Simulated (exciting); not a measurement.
# The Cu L₃ edge of CuI from the Bethe–Salpeter equation

CuI in the tetragonal space group P4/nmm; a = 4.090 Å and c = 6.551 Å. The absorbing Cu atom has four I at 2.65 Å and four Cu at 2.89 Å as nearest neighbours. The all-electron program exciting solved the Bethe–Salpeter equation for the Cu L₃ edge on LDA bands, with 37 empty bands on 4 × 4 × 2 k-points and a Lorentzian half width of 0.45 eV. The curves differ in how much of the interaction between the excited electron and the core hole they keep.

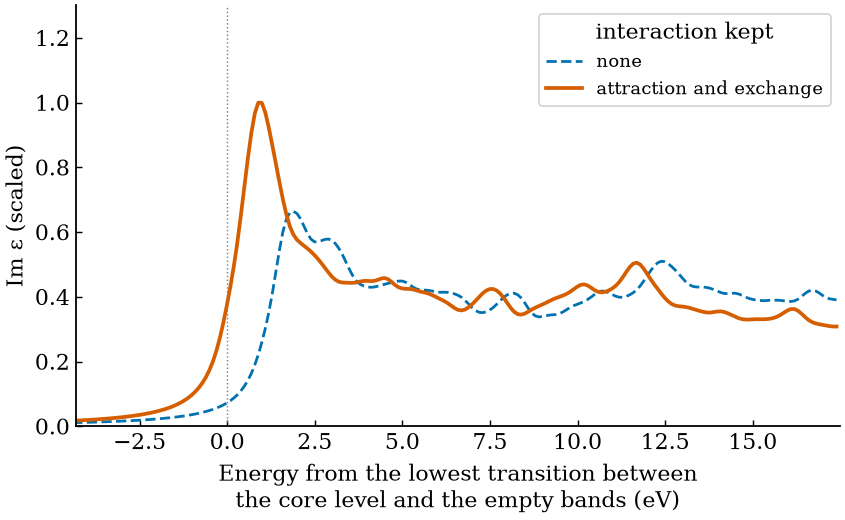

In the range drawn the curve without any interaction is highest at 1.9 eV, the one with the full interaction at 0.9 eV. Of the absorption drawn, the part below 3 eV rises from 18 to 29 %: the attraction between the electron and the hole moves weight down. The first bright line lies within 0.1 eV of the plot's zero. On 32 k-points such energies aren't converged. Leaving out the exchange part of the interaction changes the curve by at most 1 % of its height. With 32 k-points the small features at higher energy aren't all real. The computed onset is no measured edge energy, so only energy differences are shown. This is not the usual form of CuI, which has the space group F4̄3m.

Measured cost of this study's runs, whether or not they are used above (exciting, LDA, LAPW, CuI, 4 atoms, k-mesh 4×4×2), on shared hosts:

| run | empty bands | hardware | runs | wall time |
| --- | --- | --- | --- | --- |
| SCF | – | 4 MPI ranks of Arm Neoverse N1 | 2 | 52 to 56 s each |
| core-level BSE | 37 | 4 MPI ranks of Arm Neoverse N1 | 1 | 24 min |
| independent-particle core spectrum, from stored matrix elements | 37 | 4 threads of Arm Neoverse N1 | 1 | 3 s |
| core-level BSE without exchange, from stored matrix elements | 37 | 4 threads of Arm Neoverse N1 | 1 | 2.3 min |

Each time is that of one step. Some steps read the files of earlier runs, which need not all be listed here.
